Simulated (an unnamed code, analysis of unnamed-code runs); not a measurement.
## V_P under the (001) surface of SrCd2P2: energy against depth

How does the energy of V_P change with depth under the (001) face of SrCd2P2? Model: a cell of 40 host atoms with 1 P taken out, a symmetric slab with vacuum.

Program: the unnamed code. Level of theory: plane-wave PAW DFT, PBE and LDA; a slab with vacuum, neutral defects. Results are calculated unless marked as measured.

### 1. Starting point

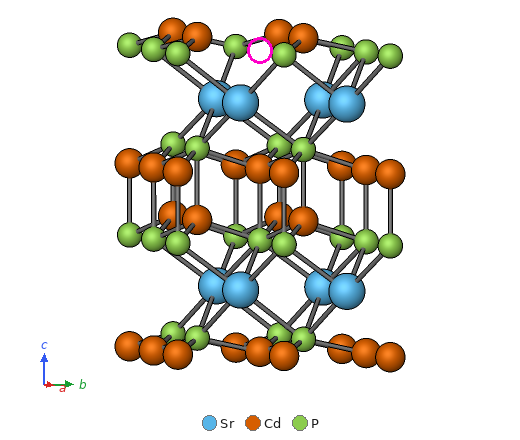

Start, viewed from the side, with the c axis up; strontium blue, cadmium orange, phosphorus green. A ring marks the centre wherever it is empty. Bonds to atoms that aren't drawn are left out. Some periodic images of atoms are drawn too.

The cell holds 39 atoms: 8 Sr, 16 Cd and 15 P. Its edges and angles: a = 8.719 Å, b = 8.719 Å, c = 26.000 Å, α = 90.0°, β = 90.0°, γ = 60.0°. It derives from SrCd2P2 (space group P-3m1), repeated 2×2×1. Vacuum lies along c. Nearest the centre at fractional (0.666, 0.167, 0.716): Cd35 at 2.58 Å, Cd6 at 2.58 Å, Cd26 at 2.58 Å, Sr31 at 3.18 Å, Sr2 at 3.19 Å, Sr22 at 3.19 Å, P39 at 4.36 Å, P10 at 4.36 Å.

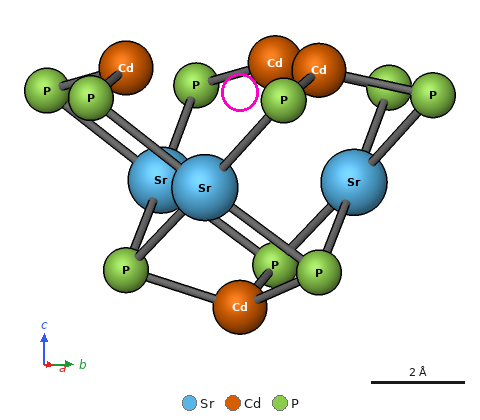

The atoms within 5 Å of the centre. A ring marks the centre wherever it is empty.

Structure file:

```xyz
39
Lattice="8.7190 0.0000 0.0000 4.3595 7.5509 0.0000 0.0000 0.0000 26.0000" Properties=species:S:1:pos:R:3
Sr   -0.0010    0.0082    9.3385
Sr    0.0008    0.0042   16.6707
Cd    2.1791    1.2663    6.8286
Cd    4.3590    2.5253   12.0127
Cd    2.1804    1.2651   13.9967
Cd    4.3608    2.5224   19.1799
P     4.3582    2.5257    7.3889
P     2.1791    1.2663   11.1913
P     4.3601    2.5235   14.8169
P     2.1816    1.2628   18.6208
Sr    2.1778    3.7835    9.3381
Sr    2.1809    3.7811   16.6710
Cd    4.3575    5.0426    6.8290
Cd    6.5380    6.3005   12.0126
Cd    4.3596    5.0411   13.9964
Cd    6.5408    6.2965   19.1796
P     6.5381    6.3004    7.3862
P     4.3581    5.0418   11.1914
P     6.5397    6.2984   14.8172
P     4.3601    5.0393   18.6210
Sr    4.3582    0.0073    9.3387
Sr    4.3601    0.0053   16.6695
Cd    6.5382    1.2681    6.8295
Cd    8.7178    2.5225   12.0123
Cd    6.5393    1.2631   13.9969
Cd    8.7212    2.5210   19.1797
P     8.7186    2.5256    7.3869
P     6.5377    1.2648   11.1922
P     8.7193    2.5215   14.8180
Sr    6.5385    3.7835    9.3390
Sr    6.5398    3.7805   16.6703
Cd    8.7181    5.0425    6.8280
Cd   10.8968    6.2983   12.0126
Cd    8.7185    5.0378   13.9970
Cd   10.8988    6.2982   19.1797
P    10.8973    6.3017    7.3873
P     8.7173    5.0404   11.1926
P    10.8984    6.2974   14.8175
P     8.7202    5.0381   18.6204
```

The cell's shortest repeat is 8.7 Å.

### 2. The clean slab

The slab is cut stoichiometric, symmetric and without a dipole, at the in-plane lattice of the database's bulk structure, and all its atoms relax. Miller indices refer to pymatgen's conventional standard cell, whose axes can be ordered otherwise than in the space-group symbol.

Contents of slab/input.yaml:

```yaml
crystal:
  lattice:
    - [4.359522, 0.0, 0.0]
    - [2.179761, 3.775457, 0.0]
    - [0.0, 0.0, 26.0]
  atoms:
    - { symbol: Sr, position: [0.0, 0.0, 0.3593936] }
    - { symbol: Sr, position: [0.0, 0.0, 0.6406064] }
    - { symbol: Cd, position: [0.3333333, 0.3333333, 0.2567147] }
    - { symbol: Cd, position: [0.6666667, 0.6666667, 0.4620725] }
    - { symbol: Cd, position: [0.3333333, 0.3333333, 0.5379275] }
    - { symbol: Cd, position: [0.6666667, 0.6666667, 0.7432853] }
    - { symbol: P, position: [0.6666667, 0.6666667, 0.2878741] }
    - { symbol: P, position: [0.3333333, 0.3333333, 0.4309131] }
    - { symbol: P, position: [0.6666667, 0.6666667, 0.5690869] }
    - { symbol: P, position: [0.3333333, 0.3333333, 0.7121259] }
basis:
  ecutwfc: 420
  xc_grid: 2
hamiltonian:
  xc: pbe
kpoints:
  mp_grid: { grid: [4, 4, 1] }
scf:
  occupations: { method: fermi_dirac, width: 0.01 }
  max_iter: 80
relax:
  f_tol: 0.01
  max_steps: 100
  random_displacement: { amplitude: 0.03, seed: 9756 }
output:
  forces: true
  eigenvalues: true
```

Started as:

```
$ dft run input.yaml --threads 4 --pin off --max-ram 18841MiB --backend cpu --events-out ev --progress --plain --runs-dir out
```

Numbers of over 12 decimals in the logs are rounded to 6 here.

What it wrote:

```text
[... repeated set-up lines and file paths are left out, and long positions are rounded to six places ...]
The last accepted step is kept in <dir> (removed where the run ends without a failure and the disk answers)
Engine: dft, aarch64-unknown-linux-gnu
Pseudopotentials: kind: paw
Pseudopotential: Sr, paw, valence charge 10, recommended cutoff 420 eV (normal), Sr.paw
Pseudopotential: Cd, paw, valence charge 20, recommended cutoff 420 eV (normal), Cd.paw
Pseudopotential: P, paw, valence charge 5, recommended cutoff 420 eV (normal), P.paw
Functional definition: PBE
  parameter kappa = 0.804
  parameter beta = 0.066725
  exchange = pbe_x(kappa = kappa, mu = beta*pi^2/3)
  correlation = pbe_c(beta = beta)
Crystal: 10 atoms, lattice volume = 427.939 Å³
Basis set: ecut = 420 eV, 8421 PW (Γ), exchange–correlation on 60×60×360 points (8 copies of the dense FFT grid, shifted against one another)
Bands: 72, of which v1, the nominal top of the filled ones, is band 60 counted from 1 (59 counted from 0)
Symmetry: 1 space group operations
k-points: 10 of 16 (time reversal used)
Non-local potential: Sr, projectors of the file, l = 0: 3, l = 1: 2, l = 2: 2
Non-local potential: Cd, projectors of the file, l = 0: 3, l = 1: 2, l = 2: 2, l = 3: 1
Non-local potential: P, projectors of the file, l = 0: 2, l = 1: 2, l = 2: 2
PAW form: soft (Blöchl's): semilocal exchange-correlation on the pseudo side does not see the compensation charge
PAW one-centre angular grid: Sr, 110 points (default); XC on 64 Gauss nodes
PAW one-centre angular grid: Cd, 590 points (default); XC on 64 Gauss nodes
PAW one-centre angular grid: P, 110 points (default); XC on 64 Gauss nodes
Initial density: superposition of atomic densities (neutral atoms: chi_scale 0, normalization atom), corrected by the library's trained network
Initial wavefunctions: pseudopotential atomic-orbital guess
Functional: x = pbe(κ = 0.804, μ = 0.219515), c = pbe(β = 0.066725)
SCF iter   1: F=—  HF=-43133.927436 eV  |F-HF|=—  |Δ(HF+E_count)|=         —  Δρ=1.21e-3  dr2=3.52e-2  ethr=1.77e-3  ⟨swp⟩=13.9  Hψ=4174  notcnv=0  defer=1
preconditioner: auto → Resta (q_TF=auto, 2.207 Å⁻¹)  ε∞=3.2  [insulator: Δε(μ)=0.567 eV  Ē_g=11.060 eV  σ=0.010 eV  W_gap=1.00  n_scr=96 (ndim 8)  ℏωp=16.5 eV  f_vac=0.404  D(μ)=0.00/eV (n_scr^D=0)  ε∞_Penn≈3.2  vacuum switching on, ρ_ref=8.9e-3 e/Å³]
SCF iter   2: F=—  HF=-43133.930434 eV  |F-HF|=—  |Δ(HF+E_count)|=   3.00e-3  Δρ=7.10e-4  dr2=9.06e-3  ethr=2.94e-5  ⟨swp⟩=4.3  Hψ=1505  notcnv=0  defer=63
SCF iter   3: F=—  HF=-43133.929387 eV  |F-HF|=—  |Δ(HF+E_count)|=   1.05e-3  Δρ=4.03e-4  dr2=1.88e-3  ethr=7.55e-6  ⟨swp⟩=3.0  Hψ=1078  notcnv=0  defer=63
[...]
relax step   1: F+E_penalty+E_count = -43133.92964090 eV  Δ(F+E_penalty+E_count) = +0.000e0 eV  max|allowed force component| = 7.680e-1 eV/Å  Δτ_max = 0.0000 Å  (9 SCF iters, dr2 threshold 2.50e-6 eV, accepted)
[...]
relax step   2: F+E_penalty+E_count = -43134.13426190 eV  Δ(F+E_penalty+E_count) = -2.046e-1 eV  max|allowed force component| = 1.195e-1 eV/Å  Δτ_max = 0.1940 Å  (6 SCF iters, dr2 threshold 3.69e-5 eV, accepted)
[...]
relax step   5: F+E_penalty+E_count = -43134.14000830 eV  Δ(F+E_penalty+E_count) = -2.913e-8 eV  max|allowed force component| = 7.518e-3 eV/Å  Δτ_max = 0.0000 Å  (2 SCF iters, accepted)
SCF converged after 2 iterations
Free energy (F): -43134.140008 eV
Harris-Foulkes:  -43134.140008 eV  (|F-HF|=8.08e-9)
Internal energy: -43134.140008 eV  (E = F + TS)
E sigma→0 (E₀):  -43134.140008 eV
Fermi energy:    3.802702 eV
--- Per-component energies (eV) ---
  E_band       = -2740.604863
  E_kinetic    = 2786.664727
  E_local      = -81470.121164  (includes V_loc(G=0)·N_el)
  E_nonlocal   = 669.381289
  E_hartree    = 39497.196537
  E_xc         = -1300.184367
  E_vxc        = -1454.442729  (∫ρ·V_xc dr)
  E_paw        = -23996.323104  (= ΣΔE_a)
  E_vpaw       = -2266.473052  (= ΣTr[D̂ρ^β])
  E_aug_tail   = 0.000063  (compensation charges beyond the density's cutoff)
  E_ewald      = 20679.246011
  E_smearing   = -0.000000  (= −TS)
  E_closure    = -0.000000  (closes the sum)
  Σ components = -43134.140008   (vs F -43134.140008, Δ=0.00e0)
--- Forces (eV/Å), atoms counted from 1 ---
  atom   1  Sr     0.00084594    -0.00084201     0.00440993
  atom   2  Sr    -0.00013854     0.00013954    -0.00159800
  atom   3  Cd    -0.00051565     0.00073949     0.00110765
  atom   4  Cd    -0.00023944     0.00109938    -0.00751878
  atom   5  Cd    -0.00008789     0.00064244    -0.00451697
  atom   6  Cd     0.00052515     0.00028373    -0.00032435
  atom   7  P     -0.00021461    -0.00016702    -0.00297279
  atom   8  P     -0.00010746    -0.00077498     0.00221446
  atom   9  P      0.00021180    -0.00052095     0.00644388
  atom  10  P     -0.00027935    -0.00059454     0.00275054
  max |Σ_I F_I| component: 5.09e-6 eV/Å
--- Band table (eV; the first three rows and the last of 10) ---
  k-point 0: bands = ["-99.0260", "-99.0214", "-98.9682", "-98.9641", [... 64 left out ...] "6.6044", "6.6046", "6.6522", "7.5054"]
  k-point 1: bands = ["-99.0260", "-99.0214", "-98.9682", "-98.9641", [... 64 left out ...] "7.4328", "7.4945", "7.6815", "7.8654"]
  [... further k-points left out ...]
--- Relaxed structure (5 steps of the walk, 5 accepted, 0 SCFs on fresh bases) ---
  F+E_penalty+E_count = -43134.14000830 eV   max|allowed force component| = 7.518e-3 eV/Å
  atoms:
    - { symbol: Sr, position: [-0.000953, 0.001782, 0.359438] }
    - { symbol: Sr, position: [-0.000984, 0.001742, 0.640888] }
    - { symbol: Cd, position: [0.332570, 0.334985, 0.263062] }
    - { symbol: Cd, position: [0.665811, 0.668327, 0.462286] }
    - { symbol: Cd, position: [0.332403, 0.335013, 0.538140] }
    - { symbol: Cd, position: [0.665613, 0.668447, 0.737248] }
    - { symbol: P, position: [0.665872, 0.668349, 0.285233] }
    - { symbol: P, position: [0.332439, 0.335066, 0.430335] }
    - { symbol: P, position: [0.665696, 0.668396, 0.569996] }
    - { symbol: P, position: [0.332292, 0.335132, 0.715083] }
```

Run time: 34 s. Hardware: 4 threads of Arm Neoverse V2, shared host; peak memory 1 GiB.

Relaxation path:

| step | energy less that of the first step (eV) | largest force component (eV/Å) |
| --- | --- | --- |
| 1 | 0.0000 | 0.7680 |
| 2 | -0.2046 | 0.1195 |
| 3 | -0.2099 | 0.0487 |
| 4 | -0.2104 | 0.0075 |
| 5 | -0.2104 | 0.0075 |

The atoms that moved most (Å, from the sites as typed, ahead of the random displacement, the mean shift of all atoms taken out):

| atom | dx | dy | dz | length |
| --- | --- | --- | --- | --- |
| Cd6 | 0.000 | 0.000 | -0.161 | 0.161 |
| Cd3 | 0.001 | 0.000 | 0.161 | 0.161 |
| P7 | 0.000 | 0.000 | -0.073 | 0.073 |
| P10 | 0.000 | 0.000 | 0.072 | 0.072 |
| P8 | 0.000 | 0.000 | -0.019 | 0.019 |
| P9 | 0.000 | 0.000 | 0.019 | 0.019 |

With the common shift taken out, atoms move by up to 0.16 Å from the bulk-cut sites, and by up to 0.16 Å along the normal.

On a dense mesh the slab's energy differs by 17 meV an atom, so the supercells take one more k-point along each vector.

### 3. Does the supercell reconstruct?

The clean supercell is relaxed from displaced atoms, since a reconstruction that only the larger cell allows would otherwise be counted to the defect.

Contents of pristine.relax/input.yaml:

```yaml
crystal:
  lattice:
    - [8.719044, 0.0, 0.0]
    - [4.359522, 7.550914, 0.0]
    - [0.0, 0.0, 26.0]
  atoms:
    - { symbol: Sr, position: [-0.00047668, 0.0008909, 0.35943756] }
    - { symbol: Sr, position: [-0.00049188, 0.00087121, 0.64088802] }
    - { symbol: Cd, position: [0.16628481, 0.16749272, 0.26306158] }
    - { symbol: Cd, position: [0.33290555, 0.3341635, 0.46228557] }
[... 30 atom lines left out ...]
    - { symbol: Cd, position: [0.66620142, 0.66750662, 0.53814035] }
    - { symbol: Cd, position: [0.83280673, 0.8342235, 0.7372475] }
    - { symbol: P, position: [0.83293623, 0.8341747, 0.28523314] }
    - { symbol: P, position: [0.66621955, 0.66753319, 0.43033476] }
    - { symbol: P, position: [0.83284794, 0.83419794, 0.56999577] }
    - { symbol: P, position: [0.66614612, 0.6675659, 0.71508342] }
basis:
  ecutwfc: 420
  xc_grid: 2
hamiltonian:
  xc: pbe
kpoints:
  mp_grid: { grid: [3, 3, 1] }
scf:
  occupations: { method: fermi_dirac, width: 0.01 }
  max_iter: 80
output:
  forces: true
relax:
  f_tol: 0.015
  max_steps: 80
  random_displacement: { amplitude: 0.05, seed: 9765 }
```

What it wrote:

```text
[...]
Crystal: 40 atoms, lattice volume = 1711.756 Å³
Basis set: ecut = 420 eV, 33549 PW (Γ), exchange–correlation on 120×120×360 points (8 copies of the dense FFT grid, shifted against one another)
Bands: 288, of which v1, the nominal top of the filled ones, is band 240 counted from 1 (239 counted from 0)
Symmetry: 1 space group operations
k-points: 5 of 9 (time reversal used)
[...]
SCF iter   1: F=—  HF=-172536.876906 eV  |F-HF|=—  |Δ(HF+E_count)|=         —  Δρ=1.48e-3  dr2=7.38e-2  ethr=1.77e-3  ⟨swp⟩=11.0  Hψ=7852  notcnv=0  defer=103
[...]
SCF iter   8: F=-172536.890742 eV  HF=-172536.890743 eV  |F-HF|=1.94e-7  |Δ(HF+E_count)|=   2.22e-7  Δρ=3.14e-6  dr2=6.12e-7  ethr=1.17e-9  ⟨swp⟩=4.2  Hψ=4064  notcnv=0
SCF 1 converged in 8 iterations: F = -172536.890742 eV  dr2 = 6.12e-7
[...]
- { symbol: Cd, position: [0.332363, 0.834617, 0.462033] }
    - { symbol: Cd, position: [0.165904, 0.667829, 0.538335] }
    - { symbol: Cd, position: [0.332946, 0.834088, 0.737686] }
    - { symbol: P, position: [0.332376, 0.834604, 0.284094] }
    - { symbol: P, position: [0.165697, 0.667917, 0.430447] }
    - { symbol: P, position: [0.332692, 0.834330, 0.569902] }
    - { symbol: P, position: [0.166082, 0.667590, 0.716201] }
    - { symbol: Sr, position: [0.499073, 0.001182, 0.359190] }
    - { symbol: Sr, position: [0.499423, 0.000912, 0.641143] }
[...]
- { symbol: Sr, position: [0.499083, 0.501281, 0.359201] }
    - { symbol: Sr, position: [0.499438, 0.500875, 0.641175] }
    - { symbol: Cd, position: [0.665700, 0.668007, 0.262626] }
    - { symbol: Cd, position: [0.832423, 0.834314, 0.462031] }
    - { symbol: Cd, position: [0.666052, 0.667392, 0.538354] }
    - { symbol: Cd, position: [0.832656, 0.834307, 0.737692] }
    - { symbol: P, position: [0.832256, 0.834776, 0.284136] }
    - { symbol: P, position: [0.665745, 0.667737, 0.430495] }
    - { symbol: P, position: [0.832663, 0.834201, 0.569912] }
    - { symbol: P, position: [0.666231, 0.667431, 0.716178] }
[key lines of the parts left out:]
SCF converged after 4 iterations
Free energy (F): -172537.147138 eV
Fermi energy:    3.780927 eV
```

It took 4 min on 4 threads; peak memory 7.8 GiB; 16 min of CPU time.

Atoms end at most 0.03 Å from the small cell's positions, so the small cell's structure is at least a local minimum.

(Part 1 of 3 ends here.)

[Logs are printed without paths, hosts, clocks, repeated set-up lines and the standing remarks that a program may print on its own settings, such as how far it seeks lower states.]

[Hosts, paths, dates, database ids (printed as entryN), source tags and the programs' standing remarks are cut or masked in the printed files.]

[Maps of the electrostatic potential energy from the unnamed code leave out the sawtooth potential of an applied field or a dipole correction, so their vacuum need not be flat.]
